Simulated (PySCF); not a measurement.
# NO (nitric oxide) at UM06-2X/aug-cc-pVDZ

We compute a geometry optimisation of NO (nitric oxide). The job is set up through a Python script.

The results are computed with PySCF 2.14.0.

2 further runs of the same task are left out: 2 that didn't finish.

**The experiment to reproduce.**

From NIST CCCBDB, for the gas: dipole moment 0.15 D.

The results are compared with them further down.

## 1. Starting point

The species is NO (2 atoms), meant as a doublet with charge 0. As SMILES, `[N]=O`. The coordinates come from a PBE0-D4/def2-TZVP relaxation. The run starts from this shape.

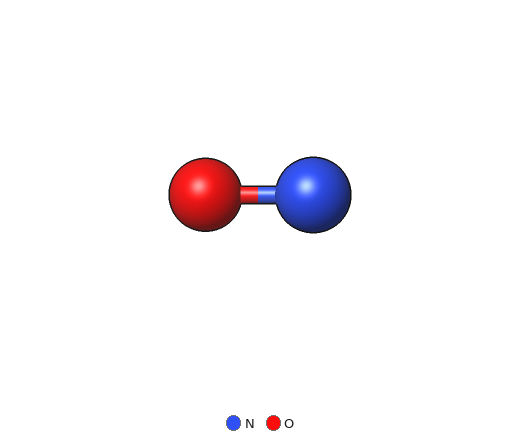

Viewed from a chosen angle; nitrogen blue, oxygen red.

## 2. A geometry optimisation at UM06-2X/aug-cc-pVDZ

File job.py:

```python
from pyscf import gto, dft
from pyscf.geomopt.geometric_solver import kernel as optimise

system = gto.Mole()
system.atom = [
    ('N', (-0.483620, 0.177030, -0.243990)),
    ('O', (0.483620, -0.177030, 0.243990)),
]
system.max_memory = 1860
system.charge = 0
system.verbose = 3
system.spin = 1
system.basis = 'aug-cc-pvdz'
system.build()

ks = dft.UKS(system)
ks.xc = 'm06-2x'
ks.conv_tol = 1e-10
ks.grids.level = 4
converged, mol_eq = optimise(ks, maxsteps=60, convergence_set='GAU_TIGHT')
print('converged:', converged)
print(mol_eq.tostring())

ks.reset(mol_eq)
system = mol_eq
ks.kernel()
if not ks.converged:
    ks = ks.newton().run(ks.mo_coeff, ks.mo_occ)
e_tot = ks.e_tot
print('E(%s) = %.9f' % ('M06-2X', e_tot))
```

On the command line:

```
$ OMP_NUM_THREADS=1 python job.py
```

Log:

```text
convergence_set           GAU_TIGHT
maxiter                   60
----------------------------------------------------------
Custom engine selected.
Bonds will be generated from interatomic distances less than 1.20 times sum of covalent radii
6 internal coordinates being used (instead of 6 Cartesians)
Internal coordinate system (atoms numbered from 1):
Distance 1-2
Translation-X 1-2
Translation-Y 1-2
Translation-Z 1-2
Rotation-A 1-2
Rotation-B 1-2
Rotation-C 1-2
> ===== Optimization Info: ====
> Job type: Energy minimization
> Maximum number of optimization cycles: 60
> Initial / maximum trust radius (Angstrom): 0.100 / 0.300
> Convergence Criteria:
> Will converge when all 5 criteria are reached:
>  |Delta-E| < 1.00e-06
>  RMS-Grad  < 1.00e-05
>  Max-Grad  < 1.50e-05
>  RMS-Disp  < 4.00e-05
>  Max-Disp  < 6.00e-05
> === End Optimization Info ===

Geometry optimization cycle 1
Cartesian coordinates (Angstrom)
 Atom        New coordinates             dX        dY        dZ
   N  -0.483620   0.177030  -0.243990    0.000000 -0.000000  0.000000
   O   0.483620  -0.177030   0.243990    0.000000  0.000000 -0.000000

WARN: Mole.unit (angstrom) is changed to Bohr

WARN: HOMO -0.10069498550415 >= LUMO -0.100694985504152

converged SCF energy = -129.866488408037  <S^2> = 0.75404853  2S+1 = 2.0040444
--------------- UKS_Scanner gradients ---------------
         x                y                z
0 N     0.0079264929    -0.0028910415     0.0039944935
1 O    -0.0079117932     0.0028989664    -0.0040034687
----------------------------------------------
cycle 1: E = -129.866488408  dE = -129.866  norm(grad) = 0.0131974
Step    0 : Gradient = 9.332e-03/9.335e-03 (rms/max) Energy = -129.8664884080
Hessian Eigenvalues: 5.00000e-02 5.00000e-02 5.00000e-02 ... 5.00000e-02 5.00000e-02 1.42015e+00

Geometry optimization cycle 2
Cartesian coordinates (Angstrom)
 Atom        New coordinates             dX        dY        dZ
   N  -0.485243   0.177394  -0.244722   -0.001623  0.000364 -0.000732
   O   0.484932  -0.177562   0.244912    0.001312 -0.000532  0.000922
converged SCF energy = -129.866522839666  <S^2> = 0.75410715  2S+1 = 2.0041029
--------------- UKS_Scanner gradients ---------------
         x                y                z
0 N     0.0009984350    -0.0003555123     0.0004989935
1 O    -0.0009870166     0.0003648239    -0.0005092461
----------------------------------------------
cycle 2: E = -129.86652284  dE = -3.44316e-05  norm(grad) = 0.00165496
Step    1 : Displace = 1.739e-03/1.739e-03 (rms/max) Trust = 1.000e-01 (=) Grad = 1.170e-03/1.171e-03 (rms/max) E (change) = -129.8665228397 (-3.443e-05) Quality = 1.123
Hessian Eigenvalues: 4.99845e-02 5.00000e-02 5.00000e-02 ... 5.00000e-02 5.00001e-02 1.24227e+00

Geometry optimization cycle 3
Cartesian coordinates (Angstrom)
 Atom        New coordinates             dX        dY        dZ
   N  -0.485584   0.177274  -0.244784   -0.000341 -0.000120 -0.000062
   O   0.484997  -0.177667   0.245222    0.000065 -0.000105  0.000310
converged SCF energy = -129.866523406469  <S^2> = 0.75411532  2S+1 = 2.0041111
--------------- UKS_Scanner gradients ---------------
         x                y                z
0 N     0.0000176712     0.0000030621     0.0000038879
1 O    -0.0000067413     0.0000064547    -0.0000143024
----------------------------------------------
cycle 3: E = -129.866523406  dE = -5.66803e-07  norm(grad) = 2.50685e-05
Step    2 : Displace = 2.495e-04/2.495e-04 (rms/max) Trust = 1.414e-01 (+) Grad = 1.773e-05/1.835e-05 (rms/max) E (change) = -129.8665234065 (-5.668e-07) Quality = 1.019
Hessian Eigenvalues: 4.91511e-02 5.00000e-02 5.00000e-02 ... 5.00000e-02 5.00003e-02 1.23713e+00

Geometry optimization cycle 4
Cartesian coordinates (Angstrom)
 Atom        New coordinates             dX        dY        dZ
   N  -0.485700   0.177102  -0.244739   -0.000116 -0.000172  0.000044
   O   0.484874  -0.177703   0.245405   -0.000123 -0.000035  0.000183
converged SCF energy = -129.866523408675  <S^2> = 0.75411587  2S+1 = 2.0041116
--------------- UKS_Scanner gradients ---------------
         x                y                z
0 N    -0.0000024455     0.0000101754    -0.0000065227
1 O     0.0000133981    -0.0000006852    -0.0000038673
----------------------------------------------
cycle 4: E = -129.866523409  dE = -2.20601e-09  norm(grad) = 1.8628e-05
Step    3 : Displace = 5.247e-06/5.247e-06 (rms/max) Trust = 2.000e-01 (+) Grad = 1.317e-05/1.396e-05 (rms/max) E (change) = -129.8665234087 (-2.206e-09) Quality = 0.529
Hessian Eigenvalues: 2.03562e-03 5.00000e-02 5.00000e-02 ... 5.00000e-02 5.04129e-02 2.14602e+00

Geometry optimization cycle 5
Cartesian coordinates (Angstrom)
 Atom        New coordinates             dX        dY        dZ
   N  -0.488357   0.173130  -0.243592   -0.002657 -0.003972  0.001147
   O   0.481938  -0.178584   0.249570   -0.002935 -0.000881  0.004165
converged SCF energy = -129.866523430526  <S^2> = 0.75411779  2S+1 = 2.0041136
--------------- UKS_Scanner gradients ---------------
         x                y                z
0 N    -0.0002122688     0.0000861459    -0.0001121259
1 O     0.0002239044    -0.0000771571     0.0001025067
----------------------------------------------
cycle 5: E = -129.866523431  dE = -2.18515e-08  norm(grad) = 0.00036283
Step    4 : Displace = 5.315e-05/5.315e-05 (rms/max) Trust = 2.000e-01 (=) Grad = 2.566e-04/2.581e-04 (rms/max) E (change) = -129.8665234305 (-2.185e-08) Quality = 0.240
Poor-quality step dominated by net translation/rotation detected; will project out net forces and torques past this point.
Hessian Eigenvalues: 3.26812e-04 5.00000e-02 5.00000e-02 ... 5.00186e-02 5.06597e-02 3.44502e+00

Geometry optimization cycle 6
Cartesian coordinates (Angstrom)
 Atom        New coordinates             dX        dY        dZ
   N  -0.491900   0.167698  -0.242080   -0.003543 -0.005432  0.001512
   O   0.477889  -0.179713   0.255233   -0.004049 -0.001129  0.005663
converged SCF energy = -129.866523467945  <S^2> = 0.75411881  2S+1 = 2.0041146
--------------- UKS_Scanner gradients ---------------
         x                y                z
0 N    -0.0003177369     0.0001228961    -0.0001662121
1 O     0.0003304563    -0.0001140912     0.0001582318
----------------------------------------------
cycle 6: E = -129.866523468  dE = -3.74187e-08  norm(grad) = 0.000539391
Step    5 : Displace = 2.657e-05/2.657e-05 (rms/max) Trust = 2.658e-05 (-) Grad = 3.813e-04/3.813e-04 (rms/max) E (change) = -129.8665234679 (-3.742e-08) Quality = 0.196
Hessian Eigenvalues: 1.57494e-03 5.00000e-02 5.00025e-02 ... 5.00156e-02 5.05601e-02 2.60317e+00

Geometry optimization cycle 7
Cartesian coordinates (Angstrom)
 Atom        New coordinates             dX        dY        dZ
   N  -0.491888   0.167694  -0.242075    0.000011 -0.000004  0.000006
   O   0.477878  -0.179709   0.255227   -0.000011  0.000004 -0.000006
converged SCF energy = -129.866523485341  <S^2> = 0.75411844  2S+1 = 2.0041142
--------------- UKS_Scanner gradients ---------------
         x                y                z
0 N    -0.0002653185     0.0001042815    -0.0001395024
1 O     0.0002780613    -0.0000954880     0.0001315281
----------------------------------------------
cycle 7: E = -129.866523485  dE = -1.73955e-08  norm(grad) = 0.000452178
Step    6 : Displace = 1.329e-05/1.329e-05 (rms/max) Trust = 1.329e-05 (-) Grad = 3.196e-04/3.196e-04 (rms/max) E (change) = -129.8665234853 (-1.740e-08) Quality = 1.096
Hessian Eigenvalues: 1.57499e-03 5.00000e-02 5.00022e-02 ... 5.00155e-02 5.05674e-02 1.22846e+00

Geometry optimization cycle 8
Cartesian coordinates (Angstrom)
 Atom        New coordinates             dX        dY        dZ
   N  -0.491872   0.167688  -0.242066    0.000016 -0.000006  0.000008
   O   0.477862  -0.179703   0.255219   -0.000016  0.000006 -0.000008
converged SCF energy = -129.866523504879  <S^2> = 0.75411783  2S+1 = 2.0041136
--------------- UKS_Scanner gradients ---------------
         x                y                z
0 N    -0.0001916578     0.0000779133    -0.0001017272
1 O     0.0002044335    -0.0000691364     0.0000937608
----------------------------------------------
cycle 8: E = -129.866523505  dE = -1.95382e-08  norm(grad) = 0.000329417
Step    7 : Displace = 1.888e-05/1.888e-05 (rms/max) Trust = 1.879e-05 (+) Grad = 2.327e-04/2.327e-04 (rms/max) E (change) = -129.8665235049 (-1.954e-08) Quality = 0.993
Hessian Eigenvalues: 1.57499e-03 5.00000e-02 5.00022e-02 ... 5.00155e-02 5.05674e-02 1.21721e+00

Geometry optimization cycle 9
Cartesian coordinates (Angstrom)
 Atom        New coordinates             dX        dY        dZ
   N  -0.491849   0.167680  -0.242055    0.000023 -0.000008  0.000011
   O   0.477839  -0.179695   0.255208   -0.000023  0.000008 -0.000011
converged SCF energy = -129.866523521863  <S^2> = 0.75411696  2S+1 = 2.0041127
--------------- UKS_Scanner gradients ---------------
         x                y                z
0 N    -0.0000866684     0.0000403173    -0.0000478847
1 O     0.0000994913    -0.0000315637     0.0000399296
----------------------------------------------
cycle 9: E = -129.866523522  dE = -1.69844e-08  norm(grad) = 0.000154658
Step    8 : Displace = 2.681e-05/2.681e-05 (rms/max) Trust = 2.657e-05 (+) Grad = 1.089e-04/1.089e-04 (rms/max) E (change) = -129.8665235219 (-1.698e-08) Quality = 0.980
Hessian Eigenvalues: 1.57499e-03 5.00000e-02 5.00020e-02 ... 5.00155e-02 5.05674e-02 1.22181e+00

Geometry optimization cycle 10
Cartesian coordinates (Angstrom)
 Atom        New coordinates             dX        dY        dZ
   N  -0.491824   0.167679  -0.242052    0.000025 -0.000002  0.000003
   O   0.477809  -0.179697   0.255209   -0.000029 -0.000002  0.000001
converged SCF energy = -129.866523526514  <S^2> = 0.75411615  2S+1 = 2.0041119
--------------- UKS_Scanner gradients ---------------
         x                y                z
0 N     0.0000064894     0.0000071379    -0.0000003688
1 O     0.0000063876     0.0000016011    -0.0000075798
----------------------------------------------
cycle 10: E = -129.866523527  dE = -4.65016e-09  norm(grad) = 1.39289e-05
Step    9 : Displace = 2.359e-05/2.359e-05 (rms/max) Trust = 3.758e-05 (+) Grad = 9.507e-07/9.507e-07 (rms/max) E (change) = -129.8665235265 (-4.650e-09) Quality = 0.955
Hessian Eigenvalues: 1.57499e-03 5.00000e-02 5.00020e-02 ... 5.00155e-02 5.05674e-02 1.22181e+00
Converged! =D

converged: True
N          -0.49182403        0.16767851       -0.24205224
O           0.47780924       -0.17969710        0.25520898

converged SCF energy = -129.866523867792  <S^2> = 0.75411484  2S+1 = 2.0041106
E(M06-2X) = -129.866523868
```

Wall time 53 s (1 thread of Arm Neoverse V1, shared host); peak memory 0.45 GiB.

Step by step:

```
step  energy from the first frame kept (eV)  largest force (eV/Å)
   0                                 0.0000                0.4800
   1                                -0.0009                0.0602
   2                                -0.0010                0.0009
   3                                -0.0010                0.0007
   4                                -0.0010                0.0133
   5                                -0.0010                0.0197
   6                                -0.0010                0.0166
   7                                -0.0010                0.0121
   8                                -0.0010                0.0057
   9                                -0.0010                0.0005
```

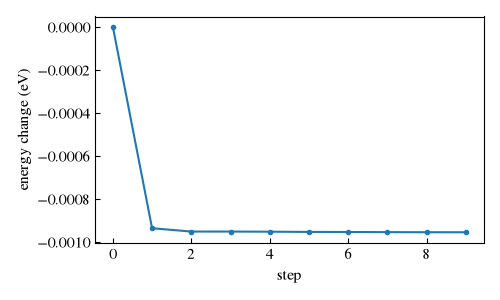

Energy along the run.

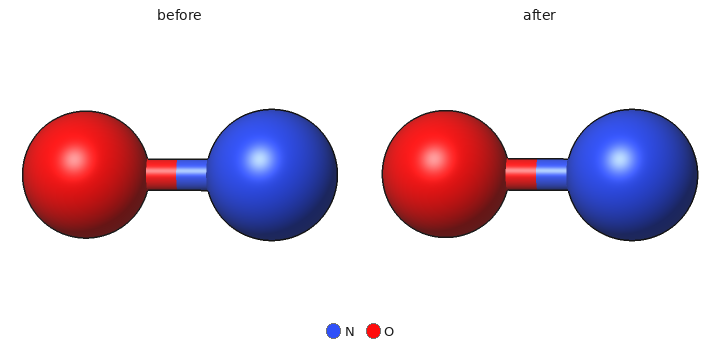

Before and after, at one scale.

After the run. Bond lengths: N1–O2 1.144 Å.

## 3. Outcome

Level: UM06-2X/aug-cc-pVDZ.

| quantity | value |
| --- | --- |
| total energy at the end | -129.86652 Eh |
| dipole moment | 0.12 D |
| HOMO energy (highest over α and β) | -7.86 eV |
| LUMO energy (lowest over α and β) | -1.39 eV |
| bond length | 1.144 Å |
| ⟨S²⟩ | 0.754 |

At the final geometry: Bond lengths: N1–O2 1.144 Å. The optimisation took 9 steps and changed the energy by -0.001 eV. Experiment gives 0.15 D for the dipole moment (NIST CCCBDB), so the computed value is 0.03 D (21 %) too low.
